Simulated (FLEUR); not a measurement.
# Collinear magnetic orders of ErOF with FLEUR

Wanted: the moments of ErOF and the energy of each order that was tried.

Program: FLEUR MaX-R8.1. Level of theory: PBE with U = 6 eV on Er f; all-electron FLAPW, Dirac cores, scalar-relativistic bands. Results are calculated unless marked as measured.

**1. The structure**

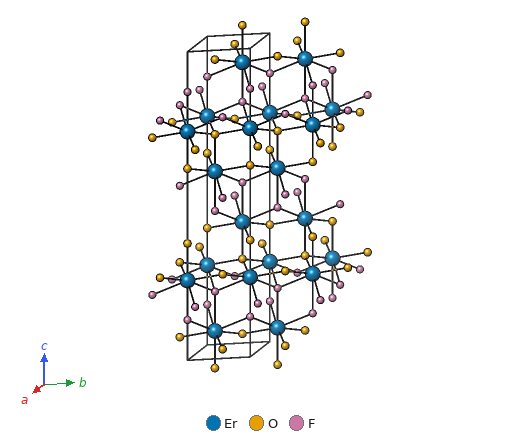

The cell as given, slightly off an axis (erbium blue, oxygen orange, fluorine pink). 1×2×1 cells are drawn. This picture shows the conventional cell, with its axes. Some periodic images of atoms are drawn too.

Coordinates:

```cif
data_structure
_symmetry_space_group_name_H-M 'R-3m:H'
_symmetry_Int_Tables_number 166
_cell_length_a 3.7438
_cell_length_b 3.7438
_cell_length_c 18.6455
_cell_angle_alpha 90.000
_cell_angle_beta 90.000
_cell_angle_gamma 120.000
_cell_volume 226.33
loop_
_atom_site_label
_atom_site_type_symbol
_atom_site_symmetry_multiplicity
_atom_site_Wyckoff_symbol
_atom_site_fract_x
_atom_site_fract_y
_atom_site_fract_z
_atom_site_occupancy
Er1 Er 6 c 0.00000 0.00000 0.74135 1
O1 O 6 c 0.66667 0.33333 0.95459 1
F1 F 6 c 0.00000 0.00000 0.86945 1
```

The cell comes from a database of computed structures and need not be the stable phase.

**2. Run 1 (ferro ++)**

The parallel start comes first: it shows whether parallel moments hold. A Hubbard U acts on the open shell, since semilocal functionals spread its electrons too much.

The file n_mmp_mat seeds the f occupations with whole cubic orbitals by Hund's first rule, so that the U acts from the first pass. inpgen writes inp.xml from crystal.txt; cutoffs, mixing, functional, smearing and local orbitals are then set in the file. The k list default-1 (kpts.xml, not shown) is a Γ-centred 6×6×6 mesh; where the ranks do not divide the number of points, some are split in two of half the weight.

Input file inp.xml:

```
<?xml version="1.0" encoding="UTF-8" standalone="no"?>
<fleurInput fleurInputVersion="0.39">
   <comment>
      ErOF
   </comment>
   <calculationSetup>
      <cutoffs Kmax="4.05" Gmax="12.1" GmaxXC="12.1" numbands="0"/>
      <scfLoop itmax="130" minDistance="0.0001" maxIterBroyd="15" imix="Anderson" alpha="0.05" precondParam="0.0" spinf="2.0" sdNocoIR="T"/>
      <coreElectrons ctail="T" frcor="F" kcrel="0" coretail_lmax="0"/>
      <xcFunctional name="pbe" relativisticCorrections="F"/>
      <magnetism jspins="2"/>
      <soc l_soc="F" theta="0.0" phi="0.0" spav="F"/>
      <expertModes spex="0" secvar="F"/>
      <geometryOptimization l_f="F" forcealpha="1.0" forcemix="BFGS" epsdisp="0.00001" epsforce="0.00001"/>
      <ldaU l_linMix="F" mixParam="0.05" spinf="1.0"/>
   </calculationSetup>
   <cell>
      <bzIntegration valenceElectrons="70.0" mode="hist" fermiSmearingEnergy="0.00293995">
         <kPointListSelection listName="default-1"/>
         <xi:include xmlns:xi="http://www.w3.org/2001/XInclude" href="kpts.xml"> </xi:include>
      </bzIntegration>
      <xi:include xmlns:xi="http://www.w3.org/2001/XInclude" href="sym.xml"> </xi:include>
      <bulkLattice scale="1.0">
         <bravaisMatrix>
            <row-1>    3.5373970077248855     2.0423171145844496    11.7449599556820381</row-1>
            <row-2>   -3.5373970077248855     2.0423171145844496    11.7449599556820381</row-2>
            <row-3>    0.0000000000000000    -4.0846342293200779    11.7449599556631412</row-3>
         </bravaisMatrix>
      </bulkLattice>
   </cell>
   <atomSpecies>
      <species name="Erbium (Er3.000" element="Er" atomicNumber="68">
         <mtSphere radius="2.62" gridPoints="867" logIncrement="0.015"/>
         <atomicCutoffs lmax="10" lnonsphr="8"/>
         <electronConfig flipSpins="F">
            <coreConfig>(1s1/2) (2s1/2) (2p1/2) (2p3/2) (3s1/2) (3p1/2) (3p3/2) (4s1/2) (3d3/2) (3d5/2) (4p1/2) (4p3/2) (4d3/2) (4d5/2)</coreConfig>
            <valenceConfig>(5s1/2) (5p1/2) (5p3/2) (6s1/2) (4f5/2) (4f7/2)</valenceConfig>
            <stateOccupation state="(4f5/2)" spinUp="3.0" spinDown="2.1428571428571"/>
            <stateOccupation state="(4f7/2)" spinUp="4.0" spinDown="2.8571428571429"/>
         </electronConfig>
         <energyParameters s="6" p="6" d="5" f="4"/>
         <ldaU l="3" U="6.0" J="0.0" l_amf="F"/>
         <lo type="SCLO" l="0" n="5" eDeriv="0"/>
         <lo type="SCLO" l="1" n="5" eDeriv="0"/>
      </species>
      <species name="Oxygen (O)" element="O" atomicNumber="8">
         <mtSphere radius="1.48" gridPoints="489" logIncrement="0.022"/>
         <atomicCutoffs lmax="6" lnonsphr="4"/>
         <electronConfig flipSpins="F">
            <coreConfig>(1s1/2)</coreConfig>
            <valenceConfig>(2s1/2) (2p1/2) (2p3/2)</valenceConfig>
            <stateOccupation state="(2p1/2)" spinUp="0.666667" spinDown="0.666667"/>
            <stateOccupation state="(2p3/2)" spinUp="1.333333" spinDown="1.333333"/>
         </electronConfig>
         <energyParameters s="2" p="2" d="3" f="4"/>
      </species>
      <species name="Fluorine (F)" element="F" atomicNumber="9">
         <mtSphere radius="1.78" gridPoints="589" logIncrement="0.018"/>
         <atomicCutoffs lmax="6" lnonsphr="4"/>
         <electronConfig flipSpins="F">
            <coreConfig>(1s1/2)</coreConfig>
            <valenceConfig>(2s1/2) (2p1/2) (2p3/2)</valenceConfig>
            <stateOccupation state="(2p1/2)" spinUp="0.833333" spinDown="0.833333"/>
            <stateOccupation state="(2p3/2)" spinUp="1.666667" spinDown="1.666667"/>
         </electronConfig>
         <energyParameters s="2" p="2" d="3" f="4"/>
      </species>
   </atomSpecies>
   <atomGroups>
      <atomGroup species="Erbium (Er3.000">
         <relPos label="                   1">-.2586478000 -.2586478000 -.2586478000</relPos>
         <relPos label="                   2">.2586478000 .2586478000 .2586478000</relPos>
         <force calculate="T" relaxXYZ="TTT"/>
      </atomGroup>
      <atomGroup species="Oxygen (O)">
         <relPos label="                   3">-.3787414200 -.3787414200 -.3787414200</relPos>
         <relPos label="                   4">.3787414200 .3787414200 .3787414200</relPos>
         <force calculate="T" relaxXYZ="TTT"/>
      </atomGroup>
      <atomGroup species="Fluorine (F)">
         <relPos label="                   5">-.1305470100 -.1305470100 -.1305470100</relPos>
         <relPos label="                   6">.1305470100 .1305470100 .1305470100</relPos>
         <force calculate="T" relaxXYZ="TTT"/>
      </atomGroup>
   </atomGroups>
   <output dos="F" band="F" slice="F">
      <bandDOS minEnergy="-.5*Htr" maxEnergy="0.5*Htr" sigma="0.015" storeEVData="T"/>
      <plotting iplot="0" polar="F">
         <plot TwoD="T" vec1="  1.0  0.0  0.0" vec2="  0.0  1.0  0.0" vec3="  0.0  0.0  1.0" zero="  0.0  0.0  0.0" file="plot"/>
      </plotting>
      <moessbauerParams electricFieldGradient="F" isomerShift="F" coreHyperfine="F" valenceHyperfine="F"/>
   </output>
</fleurInput>
```

Input file crystal.txt:

```
ErOF
&input film=F cartesian=F /
1.87190988243  1.08074767449  6.21516515160
-1.87190988243  1.08074767449  6.21516515160
0.00000000000  -2.16149534906  6.21516515159
1.8897261246
1.0 1.0 1.0

6
68 0.74135220000  0.74135220000  0.74135220000 : 3.000
68 0.25864780000  0.25864780000  0.25864780000 : 3.000
8 0.62125858000  0.62125858000  0.62125858000
8 0.37874142000  0.37874142000  0.37874142000
9 0.86945299000  0.86945299000  0.86945299000
9 0.13054701000  0.13054701000  0.13054701000

&kpt div1=6 div2=6 div3=6 gamma=T /
```

On the command line:

```bash
OMP_NUM_THREADS=1 inpgen -f crystal.txt > inpgen.log  # inp.xml is then edited as shown
OMP_NUM_THREADS=1 mpirun -n 4 fleur_MPI > fleur.log
```

The log of the run:

```text
Welcome to FLEUR        (www.flapw.de)
      MaX-Release 8.1          (www.max-centre.eu)

 ========== k-point set info ==========
 Selected k-point list: default-1
 k-point list type: mesh
 6 x 6 x 6
 Number of k points: 32

 ------------Calculation Setup---------------------------
 Number of MPI-tasks      :            4
 Number of PE/node        :            4
 Number of OMP-threads    :            1
 k-points in parallel     :            4
 pe's per k-point         :            1
 No of k-point loops      :            8
 Eigenvalue solver        :       lapack
 Number of basis functions:          621
 Approximate size of matrices (H+S) per k-point:         0.006 GB
 --------------------------------------------------------
 Iteration:     1   Distance:      50.84098187 me/bohr^3
 Iteration:     2   Distance:      43.50475301 me/bohr^3
 Iteration:     3   Distance:      33.64221162 me/bohr^3
 Iteration:     4   Distance:      83.16056861 me/bohr^3
 Iteration:     5   Distance:      25.32784600 me/bohr^3
 Iteration:     6   Distance:      24.30500307 me/bohr^3
 Iteration:     7   Distance:      24.58312694 me/bohr^3
 Iteration:     8   Distance:      24.59146345 me/bohr^3
 Iteration:     9   Distance:      18.45122007 me/bohr^3
 Iteration:    10   Distance:      18.15260176 me/bohr^3
[... 12 iterations left out ...]
 Iteration:    23   Distance:       0.13198091 me/bohr^3
 Iteration:    24   Distance:       0.01307597 me/bohr^3
 Iteration:    25   Distance:       0.01400982 me/bohr^3
 Iteration:    26   Distance:       0.00443138 me/bohr^3
 Iteration:    27   Distance:       0.00057147 me/bohr^3
 Iteration:    28   Distance:       0.00075378 me/bohr^3
 Iteration:    29   Distance:       0.00046070 me/bohr^3
 Iteration:    30   Distance:       0.00039291 me/bohr^3
 Iteration:    31   Distance:       0.00013263 me/bohr^3
 Iteration:    32   Distance:       0.00005876 me/bohr^3

 ********************************************************************
 Run finished successfully
 Stop message:
   all done
 ********************************************************************

--- out.xml (last complete iteration) ---
<iteration numberForCurrentRun="   32" overallNumber="   32">
         [... left out ...]
         <bandgap value="2.0532601795" units="eV"/>
         <sumValenceSingleParticleEnergies value="-10.5138630609" units="Htr"/>
         <FermiEnergy value="0.2409621769" units="Htr"/>
         <valenceDensity>
            <mtCharges spin="1">
               <mtCharge atomType="1" total="11.4849557" s="1.0718522" p="3.0127469" d="0.3488486" f="7.0271862"/>
               <mtCharge atomType="2" total="2.4229511" s="0.7367053" p="1.6833255" d="0.0024349" f="0.0004024"/>
               <mtCharge atomType="3" total="3.3549372" s="0.9227501" p="2.4262603" d="0.0046967" f="0.0009701"/>
            </mtCharges>
            <mtCharges spin="2">
               <mtCharge atomType="1" total="8.5170467" s="1.0688018" p="3.0047506" d="0.3319640" f="4.0873722"/>
               <mtCharge atomType="2" total="2.4087049" s="0.7371984" p="1.6687219" d="0.0023390" f="0.0003732"/>
               <mtCharge atomType="3" total="3.3497076" s="0.9226737" p="2.4212494" d="0.0046070" f="0.0009369"/>
            </mtCharges>
            <spinDependentCharge spin="1" total="38.0000000" interstitial="3.4743119" mtSpheres="34.5256881"/>
            <spinDependentCharge spin="2" total="32.0000000" interstitial="3.4490818" mtSpheres="28.5509182"/>
            <totalCharge value="70.0000000000"/>
         </valenceDensity>
         [... left out ...]
         <allElectronCharges>
            <spinDependentCharge spin="1" total="88.0000000" interstitial="3.4743188" mtSpheres="84.5256812"/>
            <spinDependentCharge spin="2" total="82.0000000" interstitial="3.4490894" mtSpheres="78.5509106"/>
            <totalCharge value="169.9999999895"/>
         </allElectronCharges>
         <magneticMomentsInMTSpheres units="muBohr">
            <globalMagMoment atomType="1" vec="0.00000   0.00000   2.96791"/>
            <localMagMoment atomType="1" vec="0.00000   0.00000   2.96791"/>
            <globalMagMoment atomType="2" vec="0.00000   0.00000   0.01425"/>
            <localMagMoment atomType="2" vec="0.00000   0.00000   0.01425"/>
            <globalMagMoment atomType="3" vec="0.00000   0.00000   0.00523"/>
            <localMagMoment atomType="3" vec="0.00000   0.00000   0.00523"/>
         </magneticMomentsInMTSpheres>
         <moessbauerParams unitsHFF="kG" unitsIS="e/bohr^3" unitsEFG="Htr/bohr^2">
         </moessbauerParams>
         <totalEnergy value="   -26550.1588042616" units="Htr">
            <sumOfEigenvalues value="   -16232.5174450353">
               <coreElectrons value="-16222.0035819743"/>
               <valenceElectrons value="-10.5138630609"/>
            </sumOfEigenvalues>
            <densityCoulombPotentialIntegral value="-44723.0897715287"/>
            <densityEffectivePotentialIntegral value="-45502.5273366532"/>
            <chargeDenXCDenIntegral value="-596.6625285418"/>
            <FockExchangeEnergyValence value="0.0000000000"/>
            <FockExchangeEnergyCore value="0.0000000000"/>
            <atomTypeDependentContributions atomType="1">
               <electronNucleiInteractionDifferentMTs value="32368.0627351497"/>
               <MadelungTerm value="-69.1972621868"/>
            </atomTypeDependentContributions>
            <atomTypeDependentContributions atomType="2">
               <electronNucleiInteractionDifferentMTs value="174.6837865096"/>
               <MadelungTerm value="-8.3323173150"/>
            </atomTypeDependentContributions>
            <atomTypeDependentContributions atomType="3">
               <electronNucleiInteractionDifferentMTs value="239.4694839498"/>
               <MadelungTerm value="-4.6532961418"/>
            </atomTypeDependentContributions>
            <dftUCorrection value="-2.4375996792"/>
            <tkbTimesEntropy value="0.0000000000"/>
            <freeEnergy value="-26550.1588042616"/>
            <extrapolationTo0K value="-26550.1588042616"/>
         </totalEnergy>
         <ldaUDensityMatrix>
            <densityMatrixFor spin="1" atomType="1" uIndex="1" l="3" U="6.00000000" J="0.00000000">
               (+1.00632,+0.00000) (+0.00000,+0.00000) (+0.00000,+0.00000) (+0.00000,+0.00549) (+0.00000,+0.00000) (+0.00000,+0.00000) (+0.00445,+0.00000)
               (+0.00000,+0.00000) (+1.00120,+0.00000) (+0.00000,+0.00000) (+0.00000,+0.00000) (+0.00000,-0.00049) (+0.00000,+0.00000) (+0.00000,+0.00000)
               (+0.00000,+0.00000) (+0.00000,+0.00000) (+1.00040,+0.00000) (+0.00000,+0.00000) (+0.00000,+0.00000) (+0.00000,+0.00049) (+0.00000,+0.00000)
               (+0.00000,-0.00549) (+0.00000,+0.00000) (+0.00000,+0.00000) (+1.01134,+0.00000) (+0.00000,+0.00000) (+0.00000,+0.00000) (+0.00000,-0.00549)
               (+0.00000,+0.00000) (+0.00000,+0.00049) (+0.00000,+0.00000) (+0.00000,+0.00000) (+1.00040,+0.00000) (+0.00000,+0.00000) (+0.00000,+0.00000)
               (+0.00000,+0.00000) (+0.00000,+0.00000) (+0.00000,-0.00049) (+0.00000,+0.00000) (+0.00000,+0.00000) (+1.00120,+0.00000) (+0.00000,+0.00000)
               (+0.00445,+0.00000) (+0.00000,+0.00000) (+0.00000,+0.00000) (+0.00000,+0.00549) (+0.00000,+0.00000) (+0.00000,+0.00000) (+1.00632,+0.00000)
            </densityMatrixFor>
            <densityMatrixFor spin="2" atomType="1" uIndex="1" l="3" U="6.00000000" J="0.00000000">
               (+0.03062,+0.00000) (+0.00000,+0.00000) (+0.00000,+0.00000) (+0.00000,+0.01110) (+0.00000,+0.00000) (+0.00000,+0.00000) (+0.01288,+0.00000)
               (+0.00000,+0.00000) (+0.99987,+0.00000) (+0.00000,+0.00000) (+0.00000,+0.00000) (+0.00000,-0.00045) (+0.00000,+0.00000) (+0.00000,+0.00000)
               (+0.00000,+0.00000) (+0.00000,+0.00000) (+0.99934,+0.00000) (+0.00000,+0.00000) (+0.00000,+0.00000) (+0.00000,+0.00045) (+0.00000,+0.00000)
               (+0.00000,-0.01110) (+0.00000,+0.00000) (+0.00000,+0.00000) (+0.02770,+0.00000) (+0.00000,+0.00000) (+0.00000,+0.00000) (+0.00000,-0.01110)
               (+0.00000,+0.00000) (+0.00000,+0.00045) (+0.00000,+0.00000) (+0.00000,+0.00000) (+0.99934,+0.00000) (+0.00000,+0.00000) (+0.00000,+0.00000)
               (+0.00000,+0.00000) (+0.00000,+0.00000) (+0.00000,-0.00045) (+0.00000,+0.00000) (+0.00000,+0.00000) (+0.99987,+0.00000) (+0.00000,+0.00000)
               (+0.01288,+0.00000) (+0.00000,+0.00000) (+0.00000,+0.00000) (+0.00000,+0.01110) (+0.00000,+0.00000) (+0.00000,+0.00000) (+0.03062,+0.00000)
            </densityMatrixFor>
         </ldaUDensityMatrix>
         <ldaUDensityMatrixConvergence>
            <distance spin="1" distance="0.000000"/>
            <distance spin="2" distance="0.000002"/>
         </ldaUDensityMatrixConvergence>
         <densityConvergence units="me/bohr^3">
            <chargeDensity spin="1" distance="0.0000256545"/>
            <chargeDensity spin="2" distance="0.0000520127"/>
            <overallChargeDensity distance="0.0000587554"/>
            <spinDensity distance="0.0000572254"/>
         </densityConvergence>
      </iteration>
```

The job ended after 2.4 min (4 MPI ranks of Intel Xeon Platinum 8259CL at 2.50GHz (Skylake/Cascade Lake), shared host; peak memory 0.39 GiB; 9.6 min of CPU time).

Spin moment in the muffin-tin sphere by atom:

```
atom  spin moment in the muffin-tin sphere (μB)
 Er1                                       2.97
 Er2                                       2.97
  O3                                       0.01
  O4                                       0.01
  F5                                       0.01
  F6                                       0.01
```

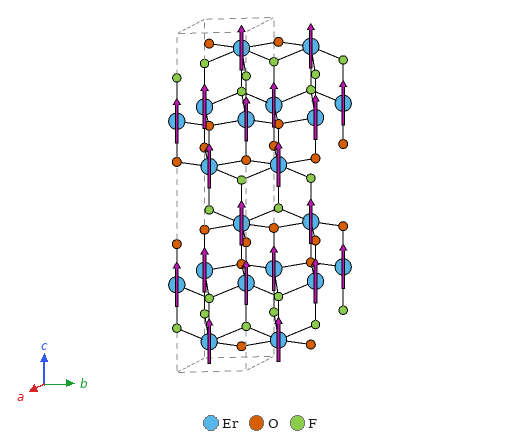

Spin moment in the muffin-tin sphere as arrows, the longest 2.97 μB. Up and down stand for the sign. Arrows give size and sign along the axis of quantisation, drawn up and down the page. 1×2×1 conventional cells are drawn. Some periodic images of atoms are drawn too.

Read from the output:

```
free energy                                                       : -722466.6261 eV
program's band gap on this mesh (in a metal only a level spacing) : 2.053 eV
magnetization                                                     : 6 μB
final state                                                       : ferromagnetic
```

After 32 cycles the largest moment stands at 2.97 μB.

(Continued in part 2 of 3.)

[Logs and program files are shortened in this print: banners, set-up blocks, solver, clock and traceback lines can be left out without a mark of their own.]

[Logs are printed without paths, hosts, clocks, repeated set-up lines and the standing remarks that a program may print on its own settings, such as how far it seeks lower states.]

[Hosts, paths, dates, database ids (printed as entryN), source tags and the programs' standing remarks are cut or masked in the printed files.]

[Where a cell is said to come from a database of computed structures, the database is the Materials Project.]
